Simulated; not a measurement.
**Geometry relaxation, with input and output: CH₆O₂SSi**

CH₆O₂SSi, computed with RKS PBE0-D4/def2-SVP.

The input holds or restrains some coordinates. Figures and captions count atoms from 1; the log counts them from 0 in places.

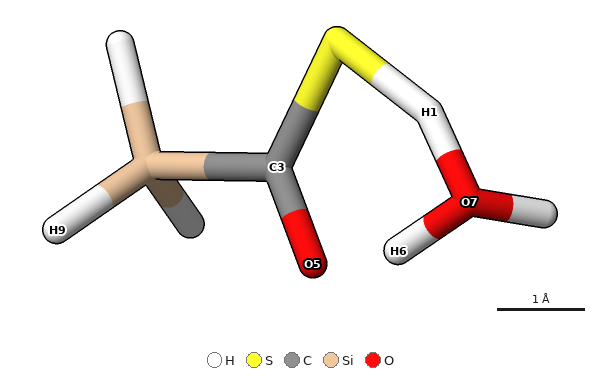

The structure as given in the input (stick view, seen at a tilt; atoms are numbered from 1 in the order of the input). Bond lengths as drawn: C–O 1.26 Å, C–S 1.70 Å, C–Si 1.91 Å, H–O 0.96 to 1.21 Å, H–S 1.66 Å and H–Si 1.46 Å.

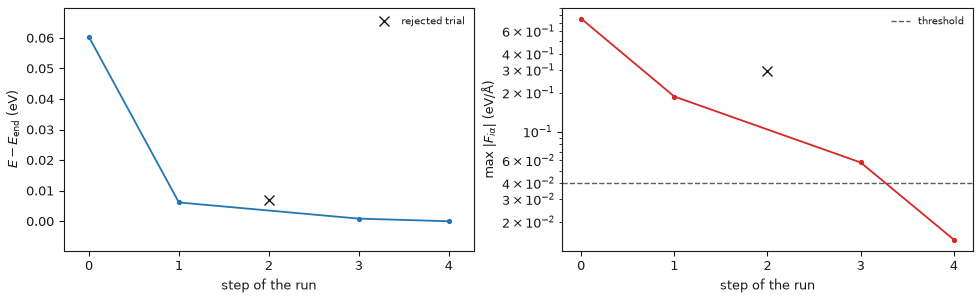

Progress of the restrained relaxation, step by step (the first geometry is step 0 here and step 1 in the log).

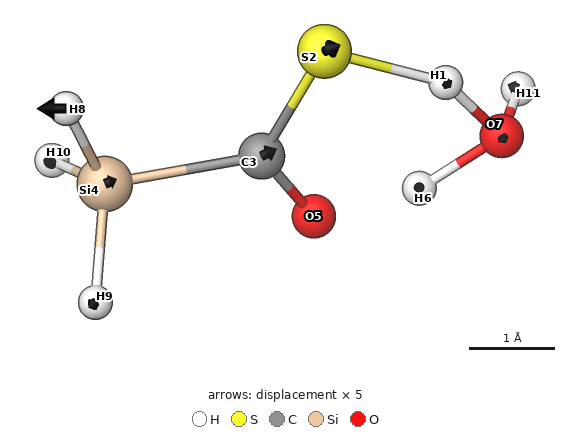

The starting structure with the displacements as black arrows, magnified 5 times (ball-and-stick view, seen at a tilt). The two geometries are laid on each other by the best rigid fit. H8 moves most after the best rigid fit: 0.072 Å. Largest moves by element: H 0.072 Å, S 0.050 Å, C 0.042 Å, Si 0.032 Å, O 0.021 Å. Among the contacts that change: Si4–H10 1.462 → 1.492 Å, S2–C3 1.697 → 1.706 Å, C3–Si4 1.914 → 1.921 Å, O7–H11 0.962 → 0.967 Å. Among the angles that change: C3–Si4–H8 107.2° → 110.6°, H1–O7–H11 108.4° → 105.6°, H8–Si4–H9 113.1° → 110.9°. Over 4 geometry steps the energy falls by 0.060 eV. Largest force component: 0.75 eV/Å at the start, 0.015 eV/Å at the end. The line search rejected the trial step at point 2 (counted from 0) and went back. (Atoms are counted from 1 in the order of the input.)

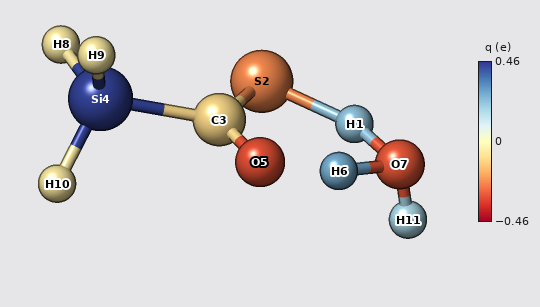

Mulliken charges, as the colour of each atom (ball-and-stick view, seen at a tilt; atoms are numbered from 1 in the order of the input; Mulliken charges depend strongly on the basis). By element: H −0.05 to +0.27, S −0.23, C −0.10, Si +0.44 and O −0.32 to −0.30 e.

The input that produced these results follows, with the program's output.

## Input
```yaml
crystal:
  periodic: [false, false, false]
  atoms:
    - {symbol: H, position_ang: [0.020900, -2.135800, -0.083700]}
    - {symbol: S, position_ang: [-0.767500, -1.033000, -1.036100]}
    - {symbol: C, position_ang: [-0.031500, 0.226600, -0.169200]}
    - {symbol: Si, position_ang: [-0.401800, 2.039900, -0.658900]}
    - {symbol: O, position_ang: [0.746700, 0.021900, 0.799700]}
    - {symbol: H, position_ang: [0.912700, -1.252500, 0.990500]}
    - {symbol: O, position_ang: [0.747800, -2.417300, 0.842700]}
    - {symbol: H, position_ang: [-1.251800, 2.001100, -1.842600]}
    - {symbol: H, position_ang: [0.895700, 2.662500, -0.904200]}
    - {symbol: H, position_ang: [-1.075800, 2.630600, 0.495600]}
    - {symbol: H, position_ang: [0.204600, -2.744000, 1.566300]}
basis:
  gaussian: {orbitals: def2-SVP}
hamiltonian: {xc: pbe0, dispersion: d4}
relax: {f_tol: 0.04, max_steps: 150, escape_saddle: false, constraints: [{distance: [4, 5]}, {distance: [0, 6]}, {distance: [0, 1]}, {distance: [5, 6]}]}
```

Command:
```bash
dft run in.yaml --threads 8 --pin off --events-out ev --progress --plain --max-ram 19148MiB
```

## The program's output
```
Functional definition: PBE0
  name "PBE0"
  cite "Adamo & Barone, J. Chem. Phys. 110, 6158 (1999) doi:10.1063/1.478522"
  cite "Perdew, Burke & Ernzerhof, Phys. Rev. Lett. 77, 3865 (1996) doi:10.1103/PhysRevLett.77.3865"
  parent pbe
  parameter a = 0.25
  parameter kappa = 0.804
  parameter beta = 0.06672455060314922
  exchange = (1 - a)*pbe_x(kappa = kappa, mu = beta*pi^2/3) + a*exact_x
  correlation = pbe_c(beta = beta)
1130 factors; integrals over basis functions are off by at most 4.6e-4 eV
mean field evaluation 1: about -23913.6337 eV, gradient 5.2e1 eV
mean field evaluation 2: about -23902.4400 eV, gradient 9.0e1 eV
mean field evaluation 4: about -23918.5063 eV, gradient 5.7e0 eV
mean field evaluation 8: about -23918.5875 eV, gradient 3.3e-1 eV
mean field evaluation 16: about -23918.5878 eV, gradient 1.1e-5 eV
mean field -23918.58784823 eV, -878.9918908214 hartree, gradient 1.1e-5 eV, S^2 0.000000; 0 other end points of the search recorded, 0 dependent functions left out
the calculation of the forces begins
reference -23918.58787361 eV, -878.9918917538 hartree; 29, 29 occupied and 79, 79 virtual orbitals, 1130 factors
relax step   1: F+E_penalty+E_count = -23918.79691769 eV  Δ(F+E_penalty+E_count) = +0.000e0 eV  max|allowed force component| = 7.511e-1 eV/Å  Δτ_max = 0.0000 Å  (28 SCF iters, accepted)
  distance O 4 - H 5 held at 1.299252 Å   reaction = +2.3952e-1 eV/Å
  distance H 0 - O 6 held at 1.210720 Å   reaction = +5.2540e-1 eV/Å
  distance H 0 - S 1 held at 1.656746 Å   reaction = -3.7990e-1 eV/Å
  distance H 5 - O 6 held at 1.185663 Å   reaction = +9.0757e-1 eV/Å
these checks for a lower state are left out or cut short: starts, cluster_reference, orbital_swaps, neighbouring_geometries, increment
1130 factors; integrals over basis functions are off by at most 4.8e-4 eV
mean field -23918.64271783 eV, -878.9939072418 hartree, gradient 1.4e-5 eV, S^2 0.000000; 0 other end points of the search recorded, 0 dependent functions left out
the calculation of the forces begins
reference -23918.64274334 eV, -878.9939081794 hartree; 29, 29 occupied and 79, 79 virtual orbitals, 1130 factors
relax step   2: F+E_penalty+E_count = -23918.85107507 eV  Δ(F+E_penalty+E_count) = -5.416e-2 eV  max|allowed force component| = 1.872e-1 eV/Å  Δτ_max = 0.0549 Å  (31 SCF iters, accepted)
  distance O 4 - H 5 held at 1.299252 Å   reaction = +3.0357e-1 eV/Å
  distance H 0 - O 6 held at 1.210720 Å   reaction = +5.8535e-1 eV/Å
  distance H 0 - S 1 held at 1.656746 Å   reaction = -2.7325e-1 eV/Å
  distance H 5 - O 6 held at 1.185663 Å   reaction = +9.5623e-1 eV/Å
these checks for a lower state are left out or cut short: starts, cluster_reference, orbital_swaps, neighbouring_geometries, increment
1130 factors; integrals over basis functions are off by at most 4.9e-4 eV
mean field -23918.64180895 eV, -878.9938738412 hartree, gradient 1.9e-5 eV, S^2 0.000000; 0 other end points of the search recorded, 0 dependent functions left out
the calculation of the forces begins
reference -23918.64183444 eV, -878.9938747778 hartree; 29, 29 occupied and 79, 79 virtual orbitals, 1130 factors
relax step   3: F+E_penalty+E_count = -23918.85014468 eV  Δ(F+E_penalty+E_count) = +9.304e-4 eV  max|allowed force component| = 2.969e-1 eV/Å  Δτ_max = 0.0359 Å  (32 SCF iters, rejected (line search))
  distance O 4 - H 5 held at 1.299252 Å   reaction = +3.3971e-1 eV/Å
  distance H 0 - O 6 held at 1.210720 Å   reaction = +5.9101e-1 eV/Å
  distance H 0 - S 1 held at 1.656746 Å   reaction = -2.6021e-1 eV/Å
  distance H 5 - O 6 held at 1.185663 Å   reaction = +9.5776e-1 eV/Å
these checks for a lower state are left out or cut short: starts, cluster_reference, orbital_swaps, neighbouring_geometries, increment
1130 factors; integrals over basis functions are off by at most 4.9e-4 eV
mean field evaluation 32: about -23918.6163 eV, gradient 1.4e0 eV
mean field -23918.64795410 eV, -878.9940996712 hartree, gradient 1.5e-5 eV, S^2 0.000000; 0 other end points of the search recorded, 0 dependent functions left out
the calculation of the forces begins
reference -23918.64797961 eV, -878.9941006087 hartree; 29, 29 occupied and 79, 79 virtual orbitals, 1130 factors
relax step   4: F+E_penalty+E_count = -23918.85636988 eV  Δ(F+E_penalty+E_count) = -5.295e-3 eV  max|allowed force component| = 5.774e-2 eV/Å  Δτ_max = 0.0166 Å  (32 SCF iters, accepted)
  distance O 4 - H 5 held at 1.299252 Å   reaction = +3.5093e-1 eV/Å
  distance H 0 - O 6 held at 1.210720 Å   reaction = +5.9092e-1 eV/Å
  distance H 0 - S 1 held at 1.656746 Å   reaction = -2.5818e-1 eV/Å
  distance H 5 - O 6 held at 1.185663 Å   reaction = +9.6191e-1 eV/Å
these checks for a lower state are left out or cut short: starts, cluster_reference, orbital_swaps, neighbouring_geometries, increment
1130 factors; integrals over basis functions are off by at most 4.9e-4 eV
mean field -23918.64873830 eV, -878.9941284903 hartree, gradient 1.5e-5 eV, S^2 0.000000; 0 other end points of the search recorded, 0 dependent functions left out
the calculation of the forces begins
reference -23918.64876379 eV, -878.9941294269 hartree; 29, 29 occupied and 79, 79 virtual orbitals, 1130 factors
relax step   5: F+E_penalty+E_count = -23918.85722470 eV  Δ(F+E_penalty+E_count) = -8.548e-4 eV  max|allowed force component| = 1.458e-2 eV/Å  Δτ_max = 0.0243 Å  (31 SCF iters, accepted)
  distance O 4 - H 5 held at 1.299252 Å   reaction = +3.8067e-1 eV/Å
  distance H 0 - O 6 held at 1.210720 Å   reaction = +5.9908e-1 eV/Å
  distance H 0 - S 1 held at 1.656746 Å   reaction = -2.5695e-1 eV/Å
  distance H 5 - O 6 held at 1.185663 Å   reaction = +9.7362e-1 eV/Å
1130 factors; integrals over basis functions are off by at most 4.9e-4 eV
mean field evaluation 64: about -23918.6487 eV, gradient 1.1e-5 eV
mean field -23918.64873830 eV, -878.9941284903 hartree, gradient 1.5e-5 eV, S^2 0.000000; 1 other end points of the search recorded, 0 dependent functions left out
the calculation of the forces begins
reference -23918.64876379 eV, -878.9941294269 hartree; 29, 29 occupied and 79, 79 virtual orbitals, 1130 factors
Total energy: -23918.85725019 eV, -879.0017911608 hartree
Atom 0 at     0.035843    -2.141820    -0.073042 Å, force     0.485912    -0.301860     0.610995 eV/Å
Atom 1 at    -0.763128    -1.077075    -1.059334 Å, force    -0.121458     0.165079    -0.154668 eV/Å
Atom 2 at    -0.032480     0.185377    -0.174202 Å, force     0.002715     0.014583     0.003287 eV/Å
Atom 3 at    -0.401916     2.008504    -0.654852 Å, force     0.011160    -0.012942     0.008975 eV/Å
Atom 4 at     0.748595     0.021950     0.801467 Å, force     0.045817    -0.373961     0.061657 eV/Å
Atom 5 at     0.905211    -1.251557     1.005694 Å, force    -0.169704    -0.588639    -0.191269 eV/Å
Atom 6 at     0.766981    -2.418973     0.851331 Å, force    -0.244545     1.090863    -0.334377 eV/Å
Atom 7 at    -1.278421     2.066334    -1.855809 Å, force    -0.007716    -0.002228    -0.006274 eV/Å
Atom 8 at     0.902884     2.681549    -0.917050 Å, force    -0.000453    -0.001092    -0.001668 eV/Å
Atom 9 at    -1.068692     2.650598     0.515307 Å, force    -0.002326     0.002049     0.001743 eV/Å
Atom 10 at     0.185122    -2.724886     1.560590 Å, force     0.000597     0.008150     0.001598 eV/Å
Dipole moment:    -0.157686    -0.041478     0.292674 e Å
```

## Trajectory as extended XYZ (Å, eV, eV/Å), 5 frames, from step=1 to step=5
```
11
Properties=species:S:1:pos:R:3:forces:R:3 step=1 energy=-23918.79692
H     0.0209   -2.1358   -0.0837    0.3992  -0.1854   0.7107
S    -0.7675   -1.0330   -1.0361   -0.4062  -0.0377  -0.5779
C    -0.0315    0.2266   -0.1692    0.1340  -0.3996   0.2417
Si   -0.4018    2.0399   -0.6589    0.1194  -0.7511   0.1975
O     0.7467    0.0219    0.7997    0.3064  -0.0456   0.2283
H     0.9127   -1.2525    0.9905   -0.3674  -0.5600  -0.1514
O     0.7478   -2.4173    0.8427    0.1508   1.0693  -0.5822
H    -1.2518    2.0011   -1.8426   -0.3429   0.1649  -0.4890
H     0.8957    2.6625   -0.9042    0.4689   0.3851  -0.1304
H    -1.0758    2.6306    0.4956   -0.2671   0.3658   0.4002
H     0.2046   -2.7440    1.5663   -0.1949  -0.0057   0.1525
11
Properties=species:S:1:pos:R:3:forces:R:3 step=2 energy=-23918.85107
H     0.0173   -2.1319   -0.0650    0.4626  -0.3583   0.5814
S    -0.7631   -1.0577   -1.0558   -0.2208   0.0944  -0.1816
C    -0.0340    0.1957   -0.1620    0.1872  -0.1050   0.0230
Si   -0.4015    2.0149   -0.6541   -0.0058  -0.0884   0.0408
O     0.7601    0.0101    0.8001   -0.0018  -0.2230   0.0932
H     0.9114   -1.2647    1.0007   -0.2165  -0.5779  -0.1793
O     0.7572   -2.4300    0.8458   -0.1323   1.1386  -0.4093
H    -1.2637    2.0524   -1.8582   -0.0797  -0.0043  -0.1054
H     0.8904    2.6958   -0.9136    0.1458   0.0493  -0.0217
H    -1.0814    2.6689    0.4920   -0.0655   0.0529   0.1252
H     0.2072   -2.7535    1.5704   -0.0731   0.0216   0.0338
11
Properties=species:S:1:pos:R:3:forces:R:3 step=3 energy=-23918.85015 accepted=F
H     0.0177   -2.1386   -0.0664    0.4691  -0.3196   0.6180
S    -0.7770   -1.0658   -1.0474   -0.0279   0.1685  -0.2160
C    -0.0070    0.1900   -0.1849   -0.2330  -0.0457   0.2969
Si   -0.3990    2.0109   -0.6554    0.0691   0.0647  -0.0814
O     0.7506    0.0170    0.8092    0.1161  -0.3250  -0.1149
H     0.9004   -1.2581    1.0086   -0.1787  -0.5867  -0.1867
O     0.7619   -2.4242    0.8449   -0.2160   1.0978  -0.3291
H    -1.2712    2.0575   -1.8634    0.0251  -0.0100   0.0333
H     0.8990    2.7022   -0.9147   -0.0256  -0.0031   0.0055
H    -1.0823    2.6612    0.5042    0.0267  -0.0694  -0.0132
H     0.2069   -2.7520    1.5655   -0.0248   0.0285  -0.0124
11
Properties=species:S:1:pos:R:3:forces:R:3 step=4 energy=-23918.85637
H     0.0197   -2.1390   -0.0686    0.4840  -0.3127   0.6038
S    -0.7679   -1.0655   -1.0545   -0.1279   0.1520  -0.1556
C    -0.0249    0.1906   -0.1707    0.0177  -0.0377   0.0577
Si   -0.4004    2.0111   -0.6541    0.0113   0.0244  -0.0164
O     0.7586    0.0172    0.8020    0.0189  -0.3323   0.0247
H     0.9061   -1.2579    1.0034   -0.1765  -0.5856  -0.1890
O     0.7602   -2.4239    0.8459   -0.2105   1.0961  -0.3360
H    -1.2701    2.0545   -1.8620    0.0036  -0.0009   0.0116
H     0.8992    2.6962   -0.9139   -0.0034  -0.0102   0.0047
H    -1.0809    2.6594    0.5056    0.0055  -0.0171   0.0014
H     0.2004   -2.7426    1.5670   -0.0226   0.0239  -0.0071
11
Properties=species:S:1:pos:R:3:forces:R:3 step=5 energy=-23918.85722
H     0.0358   -2.1418   -0.0730    0.4859  -0.3019   0.6110
S    -0.7631   -1.0771   -1.0593   -0.1215   0.1651  -0.1547
C    -0.0325    0.1854   -0.1742    0.0027   0.0146   0.0033
Si   -0.4019    2.0085   -0.6549    0.0112  -0.0129   0.0090
O     0.7486    0.0220    0.8015    0.0458  -0.3740   0.0617
H     0.9052   -1.2516    1.0057   -0.1697  -0.5886  -0.1913
O     0.7670   -2.4190    0.8513   -0.2445   1.0909  -0.3344
H    -1.2784    2.0663   -1.8558   -0.0077  -0.0022  -0.0063
H     0.9029    2.6815   -0.9171   -0.0005  -0.0011  -0.0017
H    -1.0687    2.6506    0.5153   -0.0023   0.0020   0.0017
H     0.1851   -2.7249    1.5606    0.0006   0.0081   0.0016
```

## Summary

| quantity | value |
| --- | --- |
| outcome | converged under the restraints of the input |
| total energy | −23918.8573 eV |
| mean-field energy | −23918.6488 eV |
| dispersion energy | −0.2085 eV |
| SCF solution under orbital rotations | stable |
| largest force (length of the vector) at the end, held atoms and coordinates included | 1.167 eV/Å |
| dipole moment | 1.61 D |
| hardware | 8 threads of Intel Xeon, 63 GiB of memory available, shared host |
| wall time | 3.8 s (CPU time 22 s) |
| peak memory | 0.28 GiB |
